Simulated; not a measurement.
## Simulated XPS, UPS and emission spectra of PtAs2

What would valence photoemission of PtAs2 look like, and what sets its shape?

Main program and level: unnamed code; DFT, PBEsol, plane-wave PAW, default files, scalar-relativistic, in the first sound run; inputs show where later runs differ.

## (1) The structure

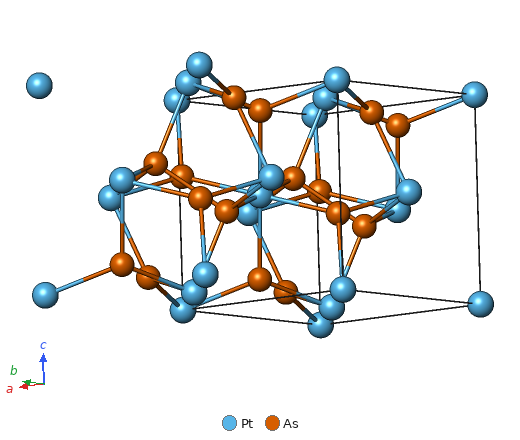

The cell as given, from a free direction (platinum blue, arsenic orange). 1×2×1 cells are drawn. Bonds to atoms that aren't drawn are left out. Some periodic images of atoms are drawn too.

## (2) The base run

First the ground state, then the DOS by atom and shell, which the cross sections turn into spectra. The DOS is taken on a denser mesh than the density.

Input file input.yaml:

```yaml
crystal:
  lattice:
    - [5.9665, 0.0, 0.0]
    - [0.0, 5.9665, 0.0]
    - [0.0, 0.0, 5.9665]
  atoms:
    - { symbol: Pt, position: [0.0, 0.5, 0.5] }
    - { symbol: Pt, position: [0.5, 0.5, 0.0] }
    - { symbol: Pt, position: [0.5, 0.0, 0.5] }
    - { symbol: Pt, position: [0.0, 0.0, 0.0] }
    - { symbol: As, position: [0.383, 0.117, 0.883] }
    - { symbol: As, position: [0.117, 0.883, 0.383] }
    - { symbol: As, position: [0.883, 0.383, 0.117] }
    - { symbol: As, position: [0.617, 0.617, 0.617] }
    - { symbol: As, position: [0.617, 0.883, 0.117] }
    - { symbol: As, position: [0.883, 0.117, 0.617] }
    - { symbol: As, position: [0.117, 0.617, 0.883] }
    - { symbol: As, position: [0.383, 0.383, 0.383] }
kpoints:
  mp_grid: { grid: [6, 6, 6] }
  band_path:
    path:
      - [[0.0, 0.0, 0.0], [0.0, 0.5, 0.0], [0.5, 0.5, 0.0], [0.0, 0.0, 0.0], [0.5, 0.5, 0.5], [0.0, 0.5, 0.0]]
      - [[0.5, 0.5, 0.5], [0.5, 0.5, 0.0], [0.5, 0.0, 0.0]]
    npoints: 12
scf:
  occupations: { method: fermi_dirac, width: 0.05 }
  n_extra_bands: 28
hamiltonian:
  xc: pbesol
  pseudopotentials: { kind: paw }
output:
  forces: true
  stress: true
  dos:
    projected: true
    de: 0.05
    e_range: [-36, 12]
    nscf_kmesh: { grid: [10, 10, 10] }
  fatbands: true
```

Run with:

```
$ dft run input.yaml --threads 4 --pin off --max-ram 8192MiB --backend cpu --events-out ev --progress --plain --runs-dir out
```

Numbers of over 12 decimals in the logs are rounded to 6 here.

What it wrote:

```text
scf.n_extra_bands = 28 over 96 filled bands (N_el = 192.0): the run solves 124 bands
Engine: dft, x86_64-unknown-linux-gnu
Pseudopotentials: kind: paw
Pseudopotential: Pt, paw, valence charge 18, recommended cutoff 420 eV (normal), Pt.paw
Pseudopotential: As, paw, valence charge 15, recommended cutoff 420 eV (normal), As.paw
Functional definition: PBEsol
  exchange = pbesol_x
  correlation = pbesol_c
Crystal: 12 atoms, lattice volume = 212.402 Å³
Basis set: ecut = 420 eV, 4139 PW (Γ), exchange–correlation on 80×80×80 points (8 copies of the dense FFT grid, shifted against one another)
Bands: 124, of which v1, the nominal top of the filled ones, is band 96 counted from 1 (95 counted from 0)
Symmetry: 24 space group operations
Space group: Pa-3 (ITA 205), of the structure as read, at distance tolerance 6.0e-5 Å
k-points: 24 of 216
Non-local potential: Pt, projectors of the file, l = 0: 3, l = 1: 2, l = 2: 2, l = 3: 1
Non-local potential: As, projectors of the file, l = 0: 2, l = 1: 2, l = 2: 3, l = 3: 1
PAW form: soft (Blöchl's): semilocal exchange-correlation on the pseudo side does not see the compensation charge
PAW frozen core: Pt, regenerated for the run's functional, and the local potential with it (the file was generated under x = pbe(κ = 0.804, μ = 0.219515), c = pbe(β = 0.066725))
PAW frozen core: As, regenerated for the run's functional, and the local potential with it (the file was generated under x = pbe(κ = 0.804, μ = 0.219515), c = pbe(β = 0.066725))
PAW one-centre angular grid: Pt, 590 points (default); XC on 64 Gauss nodes
PAW one-centre angular grid: As, 590 points (default); XC on 64 Gauss nodes
Initial density: superposition of atomic densities (neutral atoms: chi_scale 0, normalization atom), corrected by the library's trained network
Initial wavefunctions: pseudopotential atomic-orbital guess
Functional: x = pbesol(κ = 0.804, μ = 0.123457), c = pbesol(β = 0.046)
SCF iter   1: F=—  HF=-88046.075991 eV  |F-HF|=—  |Δ(HF+E_count)|=         —  Δρ=6.13e-3  dr2=1.11e-1  ethr=1.77e-3  ⟨swp⟩=5.7  Hψ=10507  notcnv=0  defer=63
preconditioner: auto → Resta (q_TF=auto, 2.683 Å⁻¹)  ε∞=5.1  [insulator: Δε(μ)=0.368 eV  Ē_g=11.210 eV  σ=0.050 eV  W_gap=0.94  n_scr=80 (ndim 8)  ℏωp=22.8 eV  f_vac=0.000  D(μ)=0.06/eV (n_scr^D=0)  ε∞_Penn≈5.1]
SCF iter   2: F=—  HF=-88046.059766 eV  |F-HF|=—  |Δ(HF+E_count)|=   1.62e-2  Δρ=2.80e-3  dr2=2.28e-2  ethr=5.78e-5  ⟨swp⟩=2.0  Hψ=3668  notcnv=0  defer=272
SCF iter   3: F=—  HF=-88046.055484 eV  |F-HF|=—  |Δ(HF+E_count)|=   4.28e-3  Δρ=5.62e-4  dr2=4.37e-4  ethr=1.19e-5  ⟨swp⟩=2.0  Hψ=3238  notcnv=0  defer=272
SCF iter   4: F=—  HF=-88046.055378 eV  |F-HF|=—  |Δ(HF+E_count)|=   1.07e-4  Δρ=1.67e-4  dr2=6.49e-5  ethr=2.28e-7  ⟨swp⟩=2.5  Hψ=4883  notcnv=0  defer=272
SCF iter   5: F=—  HF=-88046.055276 eV  |F-HF|=—  |Δ(HF+E_count)|=   1.01e-4  Δρ=3.92e-5  dr2=3.24e-6  ethr=3.38e-8  ⟨swp⟩=2.0  Hψ=4448  notcnv=0  defer=272
SCF iter   6: F=—  HF=-88046.055276 eV  |F-HF|=—  |Δ(HF+E_count)|=   4.51e-8  Δρ=1.10e-5  dr2=1.89e-7  ethr=1.69e-9  ⟨swp⟩=3.0  Hψ=4732  notcnv=0  defer=272
SCF iter   7: F=-88046.055276 eV  HF=-88046.055276 eV  |F-HF|=4.37e-10  |Δ(HF+E_count)|=   1.50e-8  Δρ=2.19e-6  dr2=1.00e-8  ethr=5.21e-11  ⟨swp⟩=8.8  Hψ=12735  notcnv=0
SCF 1 converged in 7 iterations: F = -88046.055276 eV  dr2 = 1.00e-8
  greatest PAW one-centre occupation: 1.000 electrons in one spin orbital (limit 2), on the Pt atom at site 3 (counted from 0), in its partial waves of l = 0
NSCF: frozen V_eff on 86 k-points
NSCF: frozen V_eff on 76 k-points
SCF converged after 7 iterations
Free energy (F): -88046.055276 eV
Harris-Foulkes:  -88046.055276 eV  (|F-HF|=4.37e-10)
Internal energy: -88046.053997 eV  (E = F + TS)
E sigma→0 (E₀):  -88046.054637 eV
Entropy (-TS):   -0.001279 eV (-0.107 meV/atom)
Fermi energy:    15.342699 eV
--- Per-component energies (eV) ---
  E_band       = -2447.242320
  E_kinetic    = 3385.278996
  E_local      = -19364.713847  (includes V_loc(G=0)·N_el)
  E_nonlocal   = -4536.721457
  E_hartree    = 9624.869570
  E_xc         = -1678.845677
  E_vxc        = -1854.610787  (∫ρ·V_xc dr)
  E_paw        = -51614.799353  (= ΣΔE_a)
  E_vpaw       = 673.781477  (= ΣTr[D̂ρ^β])
  E_aug_tail   = 0.000747  (compensation charges beyond the density's cutoff)
  E_ewald      = -23870.002332
  E_core_change = 8.879354  (= ΣΔE_core)
  E_smearing   = -0.001279  (= −TS)
  E_closure    = 0.000000  (closes the sum)
  Σ components = -88046.055276   (vs F -88046.055276, Δ=0.00e0)
--- Forces (eV/Å), atoms counted from 1 ---
  atom   1  Pt     0.00000000    -0.00000000     0.00000000
  atom   2  Pt     0.00000000    -0.00000000    -0.00000000
  atom   3  Pt     0.00000000    -0.00000000     0.00000000
  atom   4  Pt     0.00000000    -0.00000000     0.00000000
  atom   5  As     0.00496506    -0.00496506     0.00496506
  atom   6  As    -0.00496506     0.00496506     0.00496506
  atom   7  As     0.00496506     0.00496506    -0.00496506
  atom   8  As    -0.00496506    -0.00496506    -0.00496506
  atom   9  As    -0.00496506     0.00496506    -0.00496506
  atom  10  As     0.00496506    -0.00496506    -0.00496506
  atom  11  As    -0.00496506    -0.00496506     0.00496506
  atom  12  As     0.00496506     0.00496506     0.00496506
  max |Σ_I F_I| component: 6.07e-18 eV/Å
--- Stress (GPa, compression-positive) ---
        1.123821      -0.000000       0.000000
       -0.000000       1.123821       0.000000
        0.000000       0.000000       1.123821
  P = ⅓ Tr σ = 1.1238 GPa (11.238 kbar)
--- Band table (eV; the first three rows and the last of 24) ---
  k-point 0: bands = [... 92 lower, 12.6937, 14.1760, 14.1760, 14.1760, 15.8455, 15.8455, 15.8455, 16.7139, ... 24 higher]
  k-point 1: bands = [... 92 lower, 13.0976, 14.0829, 14.1767, 14.7228, 15.8771, 15.9018, 15.9196, 16.9222, ... 24 higher]
  k-point 2: bands = [... 92 lower, 13.7702, 13.8751, 14.2647, 14.8620, 16.1745, 16.2134, 16.2403, 17.3647, ... 24 higher]
  k-point 23: bands = [... 92 lower, 14.4158, 14.4158, 14.4158, 14.4158, 15.4623, 15.4623, 15.4623, 15.4623, ... 24 higher]
```

Wall time 20 s (4 threads of AMD EPYC 9B45 (Zen 5), shared host); peak memory 1.6 GiB.

Numbers from this step:

* free energy: -88046.0553 eV
* energy at zero smearing: -88046.0546 eV
* smearing term TS: 0.001279 eV
* Fermi energy: 15.34 eV
* symmetry operations: 24
* pressure: 1.124 GPa
* gap on the k-mesh: 0.2987 eV
* zero of energy: valence-band maximum
* share of occupied states in no projected shell: 0.0057 of the occupied states in the window
* gap on the path: 0.2576 eV
* least direct gap on the path: 1.025 eV
* valence top on path: 0.041 eV

The electronic bands at the labelled points (eV, zero at the valence-band maximum; v1 is the highest filled band, c1 the lowest empty one):

```
    point     v4     v3     v2     v1    c1    c2    c3    c4
        Γ  -2.47  -0.99  -0.99  -0.99  0.68  0.68  0.68  1.55
        X  -1.25  -1.25  -0.84  -0.84  1.49  1.49  1.67  1.67
        M  -0.59  -0.59  -0.59  -0.59  1.99  1.99  1.99  1.99
        Γ  -2.47  -0.99  -0.99  -0.99  0.68  0.68  0.68  1.55
        R  -0.75  -0.75  -0.75  -0.75  0.30  0.30  0.30  0.30
        X  -1.25  -1.25  -0.84  -0.84  1.49  1.49  1.67  1.67
jump to R  -0.75  -0.75  -0.75  -0.75  0.30  0.30  0.30  0.30
        M  -0.59  -0.59  -0.59  -0.59  1.99  1.99  1.99  1.99
       X1  -1.25  -1.25  -0.84  -0.84  1.49  1.49  1.67  1.67
```

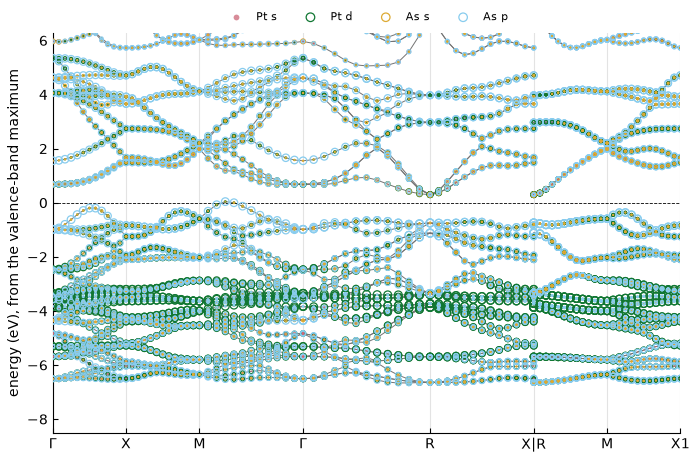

Electronic bands along the path; dots are coloured as in the legend, and their area grows with the weight.

The DOS has structure finer than the step of the table below, so its rows give means over 5 eV, whole bins alone (the curve runs from -35.8 to 9.01 eV). Peaks (eV: height): total -35.7: 560; Pt 5d -5.8: 9.83, -4.1: 12.1, -3.5: 29.0, -2.1: 5.39; As 4p -6.5: 8.98, -5.8: 7.98, -0.9: 8.03, 3.9: 9.19; As 4s -12.2: 9.88, -10.1: 9.38; Pt 6s -10.5: 0.751, -6.5: 1.48, -5.8: 0.739, 6.1: 3.01.

* holds the states left over by the projection beside any projected weight of its own. The DOS by E, zero at the valence-band maximum; means over each step; values in states/eV/cell:

```
E (eV)  total   Pt 5d   As 4p  As 4s   Pt 6s   Pt 6p*    As 3d
   -20      0       0       0      0       0        0        0
   -15  0.763  0.0167  0.0874  0.526   0.129  0.00157        0
   -10   2.44   0.261   0.258   1.79   0.119   0.0117        0
    -5   9.70    6.03    2.94  0.300   0.341   0.0836  0.00317
     0   4.97    1.22    3.15  0.332  0.0627    0.207  0.00116
     5   5.19   0.399    2.61  0.197   0.609     1.37  0.00114
```

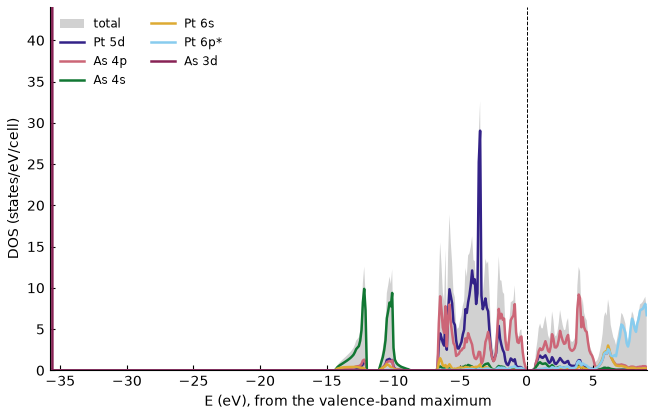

DOS against E. The peaks of deep states run off the scale.

Sums over each group's atoms; a table of it gives point samples, which can step over narrow peaks. Table of DOS of the group by E, zero at the valence-band maximum; values in states/eV:

| E (eV) | Pt1: Pt 5d | As5: As 4p | As5: As 4s | Pt1: Pt 6s | As5: As 3d |
| --- | --- | --- | --- | --- | --- |
| -15.0 | 0 | 0 | 0 | 0 | 0 |
| -12.5 | 0.285 | 0.638 | 3.87 | 0.330 | 6.8e-4 |
| -10.0 | 0.611 | 0.529 | 4.09 | 0.201 | 8.6e-4 |
| -7.5 | 0 | 0 | 0 | 0 | 0 |
| -5.0 | 3.06 | 2.24 | 0.283 | 0.332 | 0.00235 |
| -2.5 | 1.45 | 1.42 | 0.130 | 0.0386 | 9.2e-4 |
| 0.0 | 0.0171 | 0.242 | 0.00679 | 0.00174 | 0 |
| 2.5 | 1.31 | 4.17 | 0.402 | 0.147 | 0.00158 |
| 5.0 | 0.158 | 1.29 | 0.0387 | 0.0343 | 0 |
| 7.5 | 0.0501 | 0.495 | 0.0510 | 0.368 | 0 |

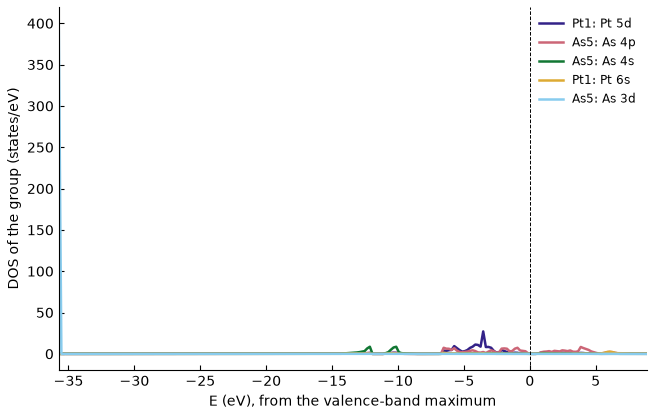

DOS of the group against E.

Simulated valence spectra by photon energy, shown to 13 eV, since a deeper line would dwarf them at some energies; the 100 % can be that line's tail at the edge; this run's widths, added to any smearing of the DOS itself: Gaussian 0.3 eV, Lorentzian 0.2 eV plus 0.03 an eV of depth. Table of intensity by binding energy, zero at the valence-band maximum; values in % of the maximum within 13 eV:

```
binding energy (eV)  21.2 eV  150 eV  1486.7 eV  5950 eV  9251.7 eV
                  0     6.64    5.95       3.23     2.64       2.69
                  2     55.5    45.5       35.1     32.1       32.5
                  4     81.4    80.1       77.2     76.7       77.0
                  6     63.0    53.6       44.8     42.2       42.8
                  8     2.48    5.59       2.46     2.53       2.88
                 10     7.18    43.5       18.3     25.8       34.6
                 12        -    34.1       13.4     19.1       26.0
```

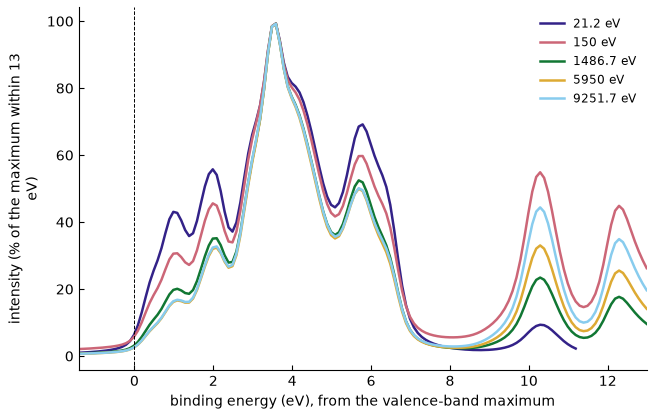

Intensity, plotted against binding energy.

Maxima picked by a test of local sharpness, so broad peaks and shoulders can be missing; peaks within 0.45 eV of a curve's cut are left out. Valence peaks, by row:

```
photon energy (eV)  binding energy (eV)  height (% of the maximum within 13 eV)  main shell  its share (%)
              21.2                10.31                                   9.381       Pt 5d           53.3
              21.2                5.761                                   69.39       Pt 5d          55.96
              21.2                3.561                                     100       Pt 5d          86.86
              21.2                2.011                                   55.77       As 4p          59.77
              21.2                1.011                                   43.28       As 4p          80.49
               150                12.31                                   44.87       As 4s          82.49
               150                10.26                                   54.92       As 4s          80.85
               150                5.761                                   60.05       Pt 5d           64.3
               150                3.561                                     100       Pt 5d          86.35
               150                2.011                                   45.76       Pt 5d          48.16
               150                1.061                                   30.84       As 4p          59.79
              1487                12.26                                    17.7       As 4s          76.29
              1487                10.31                                   23.44       As 4s          68.88
              1487                5.711                                   52.63       Pt 5d          81.18
              1487                3.561                                     100       Pt 5d          94.24
              1487                2.061                                   35.44       Pt 5d          69.13
              1487                1.061                                   20.12       As 4p          49.29
              5950                12.26                                   25.54       As 4s          84.63
              5950                10.26                                   33.04       As 4s          78.54
              5950                5.711                                   50.09       Pt 5d          85.45
              5950                3.561                                     100       Pt 5d          94.41
              5950                2.061                                   32.55       Pt 5d          75.42
              5950                1.111                                   16.62       Pt 5d          55.82
              9252                12.31                                   34.94       As 4s          87.94
              9252                10.26                                   44.41       As 4s          82.99
              9252                5.711                                   50.27       Pt 5d          83.74
              9252                3.561                                     100       Pt 5d          92.86
              9252                2.061                                   32.91       Pt 5d          73.36
              9252                1.111                                   16.83       Pt 5d          54.25
```

The intensity has structure finer than the step of the table below, so its rows give means over 2.5 eV, whole bins alone (the curve runs from -35.8 to 1.41 eV). Peaks (eV: height): Pt L-beta5 -3.99: 100.0; As K-beta valence -1.79: 100.0; As L3-N1 -12.39: 91.1, -10.39: 99.8.

Shapes are the site's partial DOS without matrix elements, which overweights lines from ligand s bands. Intensity against emission energy less the core level's binding energy, zero at the valence-band maximum; means over each step; values in % of the unpolarised maximum:

| emission energy less the core level's binding energy (eV) | Pt L-beta5 | As K-beta valence | As L3-N1 |
| --- | --- | --- | --- |
| -32.5 | 1.17 | 0.429 | 0.244 |
| -30.0 | 1.39 | 0.509 | 0.311 |
| -27.5 | 1.71 | 0.628 | 0.416 |
| -25.0 | 2.15 | 0.801 | 0.586 |
| -22.5 | 2.80 | 1.06 | 0.892 |
| -20.0 | 3.82 | 1.50 | 1.54 |
| -17.5 | 5.54 | 2.39 | 3.42 |
| -15.0 | 8.82 | 5.16 | 17.1 |
| -12.5 | 15.2 | 12.1 | 74.6 |
| -10.0 | 26.7 | 17.4 | 72.7 |
| -7.5 | 52.7 | 44.9 | 13.3 |
| -5.0 | 91.0 | 86.0 | 13.8 |
| -2.5 | 84.2 | 92.8 | 14.4 |
| 0.0 | 42.7 | 57.8 | 4.64 |

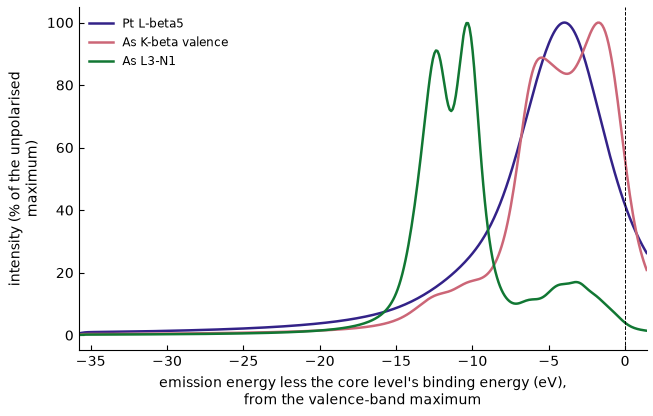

Intensity against emission energy less the core level's binding energy.

Sums over each group's atoms; left-over states aren't shared out by site. Site centres, by row:

```
group  element  shell  occupied states  centre of occupied part (eV)  centre up to the window's top (eV)
  Pt1       Pt     6s            3.111                        -7.714                             -0.3863
  Pt1       Pt     5d            35.18                        -4.313                              -3.523
  As5       As     4s             13.6                        -10.28                              -8.456
  As5       As     4p               27                        -3.992                              -0.818
  As5       As     3d            79.99                        -35.72                              -35.72
```

Shapes are the site's partial DOS without matrix elements, which overweights lines from ligand s bands. Emission peaks, by row:

```csv
line,energy (eV),height (%)
Pt L-beta5,-3.961,100
As K-beta valence,-5.461,88.79
As K-beta valence,-1.761,100
As L3-N1,-12.36,91.15
As L3-N1,-10.36,100
```

The broadened DOS, unweighted empty DOS has structure finer than the step of the table below, so its rows give means over 0.5 eV, whole bins alone (the curve runs from -0.936 to 8.46 eV). Peaks (eV: height): 2.56: 5.77, 3.96: 9.08, 6.06: 6.70.

Broadened DOS, unweighted empty DOS against E, zero at the valence-band maximum; means over each step:

| E (eV) | broadened DOS, unweighted empty DOS (states/eV/cell) |
| --- | --- |
| -0.5 | 2.6e-5 |
| 0.0 | 0.0242 |
| 0.5 | 1.07 |
| 1.0 | 4.43 |
| 1.5 | 5.29 |
| 2.0 | 5.22 |
| 2.5 | 5.60 |
| 3.0 | 5.16 |
| 3.5 | 5.16 |
| 4.0 | 8.50 |
| 4.5 | 5.60 |
| 5.0 | 2.21 |
| 5.5 | 3.02 |
| 6.0 | 6.21 |
| 6.5 | 4.92 |
| 7.0 | 5.22 |
| 7.5 | 5.32 |
| 8.0 | 5.98 |

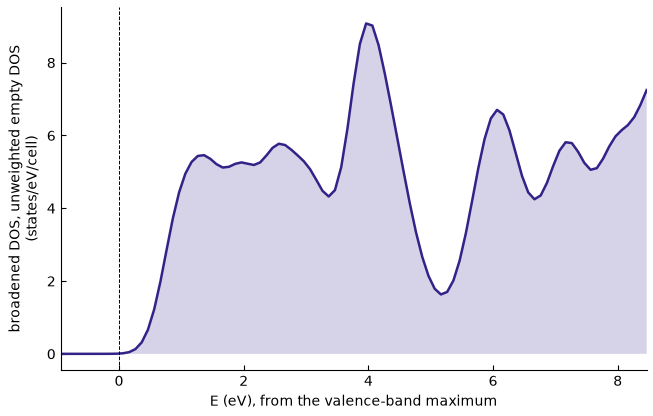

Broadened DOS, unweighted empty DOS against E.

Recipe: projected DOS times atomic cross section and asymmetry factor (linear light, 10° from the polarisation), occupied states only, Fermi edge at 300 K, a Lorentzian width of 0.2 eV growing by 0.03 eV per eV of binding energy, and a resolution of 0.3 eV. Curves are cut 10 eV under the photon energy, above any shell that the free atom's threshold puts out of reach, or at the lower edge of the window: 11.2 eV at 21.2 eV, 35.8 eV at 150 eV, 35.8 eV at 1486.7 eV, 35.8 eV at 5950 eV and 35.8 eV at 9251.7 eV. A star in tables and legends marks shells that hold the states left over by the projection (0.6 % of the filled ones), a stand-in for orbitals that the files don't project on. Matrix elements of the solid and inelastic losses aren't modelled, nor non-dipole terms, which matter above 3 keV.

Share of each shell in the spectrum's area (%), by photon energy:

```csv
shell,21.2 eV,150 eV,1486.7 eV,5950 eV,9251.7 eV
Pt 6s,0.1,0.1,0.5,2.0,3.3
Pt 5d,57.1,4.7,38.1,61.8,58.0
As 4s,0.0,2.8,7.8,20.2,27.4
As 4p,42.5,1.9,7.7,7.2,6.3
As 3d,0.0,90.5,45.9,8.7,4.8
```

Cross sections used, in Mb an electron:

```
shell  21.2 eV  150 eV  1486.7 eV  5950 eV  9251.7 eV
Pt 6s    0.067  0.0059     2.6e-4   2.4e-5     1.1e-5
Pt 5d      3.6   0.023     0.0022   8.3e-5     2.2e-5
As 4s   0.0061   0.034     9.1e-4   5.4e-5     2.0e-5
As 4p      1.3   0.017     5.2e-4   1.3e-5     3.5e-6
As 3d        -    0.66     0.0025   1.4e-5     2.3e-6
```

(Continued in part 2 of 3.)

[Logs are printed without paths, hosts, clocks, repeated set-up lines and the standing remarks that a program may print on its own settings, such as how far it seeks lower states.]

[Hosts, paths, dates, database ids (printed as entryN), source tags and the programs' standing remarks are cut or masked in the printed files.]

[Maps of the electrostatic potential energy from the program leave out the sawtooth potential of an applied field or a dipole correction, so their vacuum need not be flat; work functions include it.]

[Peak lists hold at most the 14 tallest peaks of each spectrum; further lines can be left out.]
